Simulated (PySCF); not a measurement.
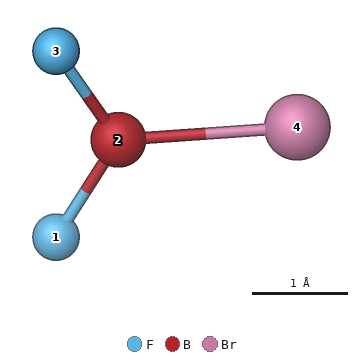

Fig. 1: The structure (ball-and-stick view, seen at a tilt; atoms are numbered from 1 in the order of the input).

# BBrF2: energy and gradient calculation

The run: energy and gradient calculation of BBrF2, SMILES FB(F)Br. Method and program: wB97X/6-31G, RKS (PySCF 2.14.0).

The geometry comes from this level: PBE0-D4/def2-TZVP. Figures and captions count atoms from 1; the log counts them from 0 in places.

The input (job.py)
```python
from pyscf import gto, dft

mol = gto.M(
    atom='start.xyz',
    max_memory=1860,
    verbose=4,
    basis='6-31g',
)

mf = dft.RKS(mol)
mf.xc = 'wb97x'
mf.conv_tol = 1e-10
mf.grids.level = 5
mf.kernel()
if not mf.converged:
    mf = mf.newton().run(mf.mo_coeff, mf.mo_occ)

etot = mf.e_tot
print(f'total energy: {etot:.8f} hartree')
grad = mf.nuc_grad_method().kernel()
mf.analyze()
```

File start.xyz
```
4
BBrF2
F     -0.215650    -1.366490    -0.109870
B     -0.127940    -0.063330    -0.022770
F     -1.212420     0.659630    -0.144250
Br     1.556010     0.770190     0.276890
```

Machine: 1 thread of Arm Neoverse V2, 24 GiB of memory available, shared host.

Launched with:
```bash
OMP_NUM_THREADS=1 python job.py
```

Output
```
PySCF version 2.14.0

[INPUT] num. atoms = 4
[INPUT] num. electrons = 58
[INPUT] charge = 0
[INPUT] spin (= nelec alpha-beta = 2S) = 0
[INPUT] symmetry False subgroup None
[INPUT] Mole.unit = angstrom
[INPUT] Symbol           X                Y                Z      unit          X                Y                Z       unit  Magmom
[INPUT]  1 F     -0.215650000000  -1.366490000000  -0.109870000000 AA   -0.407519438762  -2.582291851957  -0.207624209306 Bohr   0.0
[INPUT]  2 B     -0.127940000000  -0.063330000000  -0.022770000000 AA   -0.241771560377  -0.119676355469  -0.043029063856 Bohr   0.0
[INPUT]  3 F     -1.212420000000   0.659630000000  -0.144250000000 AA   -2.291141747945   1.246520043547  -0.272592993469 Bohr   0.0
[INPUT]  4 Br     1.556010000000   0.770190000000   0.276890000000 AA    2.940432747084   1.455448163879   0.523246266631 Bohr   0.0

nuclear repulsion = 222.994940159013
number of shells = 26
number of NR pGTOs = 156
number of NR cGTOs = 54
basis = 6-31g
ecp = {}

******** <class 'pyscf.dft.rks.RKS'> ********
method = RKS
initial guess = minao
damping factor = 0
level_shift factor = 0
DIIS = <class 'pyscf.scf.diis.CDIIS'>
diis_start_cycle = 1
diis_space = 8
diis_damp = 0
SCF conv_tol = 1e-10
SCF conv_tol_grad = None
SCF max_cycles = 50
direct_scf = True
direct_scf_tol = 1e-13
XC library pyscf.dft.libxc version 7.0.0
    S. Lehtola, C. Steigemann, M. J.T. Oliveira, and M. A.L. Marques.,  SoftwareX 7, 1–5 (2018)
XC functionals = wb97x
radial grids:
    Treutler-Ahlrichs [JCP 102, 346 (1995); DOI:10.1063/1.469408] (M4) radial grids

becke partition: Becke, JCP 88, 2547 (1988); DOI:10.1063/1.454033
pruning grids: <function nwchem_prune>
grids dens level: 5
symmetrized grids: False
atomic radii adjust function: <function treutler_atomic_radii_adjust>
small_rho_cutoff = 0
Set gradient conv threshold to 1e-05
Initial guess from minao.
tot grids = 175656
init E= -2797.79454283026
  HOMO = -0.404087299581453  LUMO = 0.0481267492346702  gap/eV = 12.30537
cycle= 1 E= -2798.25486901742  delta_E= -0.46  |g|= 0.717  |ddm|= 1.98
  HOMO = -0.415952368697625  LUMO = 0.0227155540292356  gap/eV = 11.93676
cycle= 2 E= -2798.28960303831  delta_E= -0.0347  |g|= 0.73  |ddm|= 1.08
  HOMO = -0.421465066750659  LUMO = 0.0498066378099642  gap/eV = 12.82396
cycle= 3 E= -2798.37239053379  delta_E= -0.0828  |g|= 0.049  |ddm|= 0.415
  HOMO = -0.425926547571715  LUMO = 0.069631401362968  gap/eV = 13.48482
cycle= 4 E= -2798.3729596467  delta_E= -0.000569  |g|= 0.0182  |ddm|= 0.0711
  HOMO = -0.422243365583752  LUMO = 0.0694252700180673  gap/eV = 13.37899
cycle= 5 E= -2798.37303126514  delta_E= -7.16e-05  |g|= 0.00437  |ddm|= 0.0268
  HOMO = -0.42254629707289  LUMO = 0.0684480020383322  gap/eV = 13.36064
cycle= 6 E= -2798.373034074  delta_E= -2.81e-06  |g|= 0.000675  |ddm|= 0.00479
  HOMO = -0.422822652301119  LUMO = 0.068377198583959  gap/eV = 13.36623
cycle= 7 E= -2798.37303432461  delta_E= -2.51e-07  |g|= 0.000138  |ddm|= 0.00157
  HOMO = -0.422761863504385  LUMO = 0.0683884458827158  gap/eV = 13.36488
cycle= 8 E= -2798.37303433502  delta_E= -1.04e-08  |g|= 2.33e-05  |ddm|= 0.000342
  HOMO = -0.422767428250621  LUMO = 0.0683915915905029  gap/eV = 13.36512
cycle= 9 E= -2798.37303433537  delta_E= -3.47e-10  |g|= 5.74e-06  |ddm|= 4.81e-05
  HOMO = -0.422766103003617  LUMO = 0.0683920839149623  gap/eV = 13.36510
cycle= 10 E= -2798.37303433539  delta_E= -1.73e-11  |g|= 1.03e-06  |ddm|= 1.01e-05
  HOMO = -0.422766281112706  LUMO = 0.0683918964741119  gap/eV = 13.36509
```

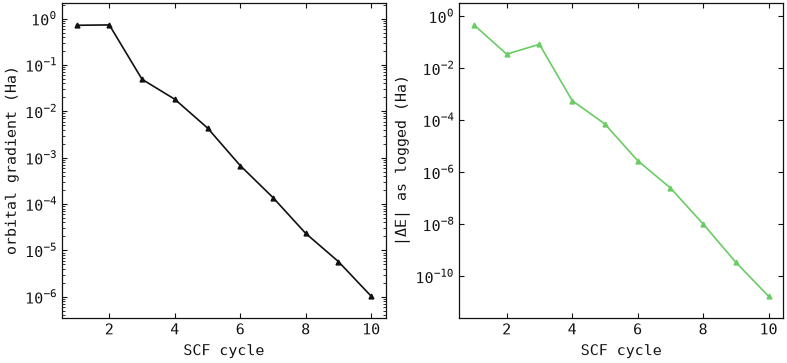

Fig. 2: Convergence of the self-consistent field: orbital gradient and size of the energy change against the SCF cycle. The residual falls almost steadily, with no more than small rises.

```
Extra cycle  E= -2798.37303433539  delta_E= 2.27e-12  |g|= 1.02e-06  |ddm|= 1.62e-06
converged SCF energy = -2798.37303433539
total energy: -2798.37303434 hartree

******** <class 'pyscf.grad.rks.Gradients'> for <class 'pyscf.dft.rks.RKS'> ********
unit = Eh/Bohr
grid_response = False
--------------- RKS gradients ---------------
         x                y                z
0 F     0.0028960323     0.0406512371     0.0027404624
1 B    -0.0292314709    -0.0144586546    -0.0052026922
2 F     0.0339205144    -0.0224231974     0.0038130670
3 Br    -0.0075534118    -0.0037388784    -0.0013444500
----------------------------------------------
**** SCF Summaries ****
Total Energy =                       -2798.373034335386819
Nuclear Repulsion Energy =             222.994940159012799
One-electron Energy =                -4337.829750298988074
Two-electron Energy =                 1316.461775804588342
Two-electron Coulomb Energy =         1432.918029135935740
DFT Exchange-Correlation Energy =     -116.456253331347469
HOMO-LUMO gap [eV] =                    13.365094767194607
**** MO energy ****
MO #1   energy= -482.556475285136  occ= 2
MO #2   energy= -62.4802932599823  occ= 2
MO #3   energy= -56.3002895691331  occ= 2
MO #4   energy= -56.2972358664506  occ= 2
MO #5   energy= -56.2966783682961  occ= 2
MO #6   energy= -24.8065596423076  occ= 2
MO #7   energy= -24.806540829412   occ= 2
MO #8   energy= -8.78248179356589  occ= 2
MO #9   energy= -7.04076566440169  occ= 2
MO #10  energy= -6.6156447788155   occ= 2
MO #11  energy= -6.60477312448062  occ= 2
MO #12  energy= -6.60281061828667  occ= 2
MO #13  energy= -2.71590446205115  occ= 2
MO #14  energy= -2.71251612989623  occ= 2
MO #15  energy= -2.71120540678902  occ= 2
MO #16  energy= -2.70244100689528  occ= 2
MO #17  energy= -2.70238443834546  occ= 2
MO #18  energy= -1.41277238558893  occ= 2
MO #19  energy= -1.38002221095014  occ= 2
MO #20  energy= -0.949573305454298 occ= 2
MO #21  energy= -0.719681583056773 occ= 2
MO #22  energy= -0.676840486938756 occ= 2
MO #23  energy= -0.643151093333082 occ= 2
MO #24  energy= -0.642504760112774 occ= 2
MO #25  energy= -0.571638787443818 occ= 2
MO #26  energy= -0.561230079515698 occ= 2
MO #27  energy= -0.504185892536001 occ= 2
MO #28  energy= -0.432050127795322 occ= 2
MO #29  energy= -0.422766281112706 occ= 2
MO #30  energy= 0.0683918964741119 occ= 0
MO #31  energy= 0.125892844942438  occ= 0
MO #32  energy= 0.238513730400242  occ= 0
MO #33  energy= 0.287191337400312  occ= 0
MO #34  energy= 0.351751935123661  occ= 0
MO #35  energy= 0.406167394560557  occ= 0
MO #36  energy= 0.419320999567928  occ= 0
MO #37  energy= 0.450859879088566  occ= 0
MO #38  energy= 0.48599508199645   occ= 0
MO #39  energy= 0.581151625732736  occ= 0
MO #40  energy= 0.644548906290063  occ= 0
MO #41  energy= 0.751951610594829  occ= 0
MO #42  energy= 1.26361060920882   occ= 0
MO #43  energy= 1.31711308813706   occ= 0
MO #44  energy= 1.33933685624267   occ= 0
MO #45  energy= 1.41213099992164   occ= 0
MO #46  energy= 1.49886731132427   occ= 0
MO #47  energy= 1.52062121315243   occ= 0
MO #48  energy= 2.12050394573482   occ= 0
MO #49  energy= 2.12050915114393   occ= 0
MO #50  energy= 3.95824221518362   occ= 0
MO #51  energy= 3.9627082361394    occ= 0
MO #52  energy= 3.96275348033599   occ= 0
MO #53  energy= 3.98080593370835   occ= 0
MO #54  energy= 4.0067540307662    occ= 0
 ** Mulliken pop on meta-lowdin orthogonal AOs  **
 ** Mulliken pop  **
pop of  0 F 1s            1.99997
pop of  0 F 2s            1.76872
pop of  0 F 3s            0.00324
pop of  0 F 2px           1.90813
pop of  0 F 2py           1.71865
pop of  0 F 2pz           1.81911
pop of  0 F 3px           0.00219
pop of  0 F 3py           0.00057
pop of  0 F 3pz           0.00087
pop of  1 B 1s            1.99966
pop of  1 B 2s            0.68634
pop of  1 B 3s            0.01610
pop of  1 B 2px           0.67381
pop of  1 B 2py           0.58694
pop of  1 B 2pz           0.49758
pop of  1 B 3px           0.03103
pop of  1 B 3py           0.03885
pop of  1 B 3pz           0.00371
pop of  2 F 1s            1.99997
pop of  2 F 2s            1.76873
pop of  2 F 3s            0.00324
pop of  2 F 2px           1.77279
pop of  2 F 2py           1.85482
pop of  2 F 2pz           1.81828
pop of  2 F 3px           0.00132
pop of  2 F 3py           0.00145
pop of  2 F 3pz           0.00086
pop of  3 Br 1s           2.00000
pop of  3 Br 2s           1.99994
pop of  3 Br 3s           1.99885
pop of  3 Br 4s           1.88108
pop of  3 Br 5s           0.00763
pop of  3 Br 2px          2.00000
pop of  3 Br 2py          2.00000
pop of  3 Br 2pz          2.00000
pop of  3 Br 3px          1.99980
pop of  3 Br 3py          1.99987
pop of  3 Br 3pz          1.99987
pop of  3 Br 4px          1.44772
pop of  3 Br 4py          1.82120
pop of  3 Br 4pz          1.85341
pop of  3 Br 5px          0.01005
pop of  3 Br 5py          0.00336
pop of  3 Br 5pz          0.00106
pop of  3 Br 3dxy         1.99951
pop of  3 Br 3dyz         1.99991
pop of  3 Br 3dz^2        1.99978
pop of  3 Br 3dxz         1.99981
pop of  3 Br 3dx2-y2      1.99958
pop of  3 Br 4dxy         0.00022
pop of  3 Br 4dyz         0.00006
pop of  3 Br 4dz^2        0.00013
pop of  3 Br 4dxz         0.00009
pop of  3 Br 4dx2-y2      0.00016
 ** Mulliken atomic charges  **
charge of    0F =     -0.22145
charge of    1B =      0.46599
charge of    2F =     -0.22146
charge of    3Br =     -0.02308
Dipole moment(X, Y, Z, Debye):  0.05200,  0.02571,  0.00924
```

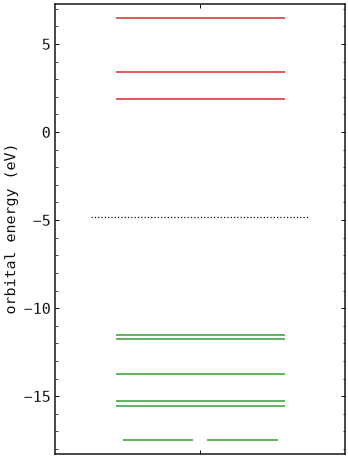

Fig. 3: Orbital energies near the frontier; the dotted line parts filled from empty levels, and levels within 0.02 eV of each other stand side by side. Highest filled −11.50 eV, lowest empty 1.86 eV, 13.36 eV apart.

Summary

| quantity | value |
| --- | --- |
| outcome | converged |
| total energy | −2798.373034 hartree |
| basis functions | 54 |
| largest force | 2.100 eV/Å |
| HOMO | −11.50 eV |
| LUMO | 1.86 eV |
| dipole moment | 0.06 D |
| wall time | 17 s |
| peak memory | 0.58 GiB |
